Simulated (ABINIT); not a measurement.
# Electron bands of AlN

AlN (space group F4̄3m, No. 216), with a = 4.368 Å. The bands below were computed with LDA in ABINIT (a plane-wave cutoff of 980 eV). Dots are the computed points. Zero is the top of the valence band.

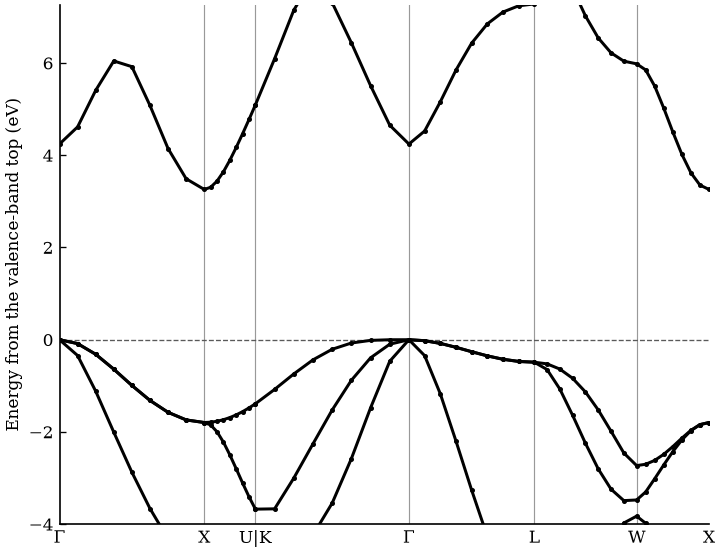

**Where on the path is the highest filled state?** At Γ.

**Where does the lowest empty state lie?** At X.

**Is the gap on this path direct, and how large is it?** Indirect, 3.26 eV; the smallest vertical gap is 4.24 eV.

Gaps from LDA tend to fall short of measured ones, often by a third or more. AlN normally takes another structure (P6₃mc).

Measured cost of this study's runs, whether or not they are used above (ABINIT, LDA, AlN, 2 atoms, cutoff 36 Ha), all on 4 MPI ranks of Arm Neoverse V1, shared host:

| run | k-mesh | wall time |
| --- | --- | --- |
| SCF | 8×8×8 | 4.4 s |
| bands | – | 3.9 s |

Each time is that of one step. Some steps read the files of earlier runs, which need not all be listed here.
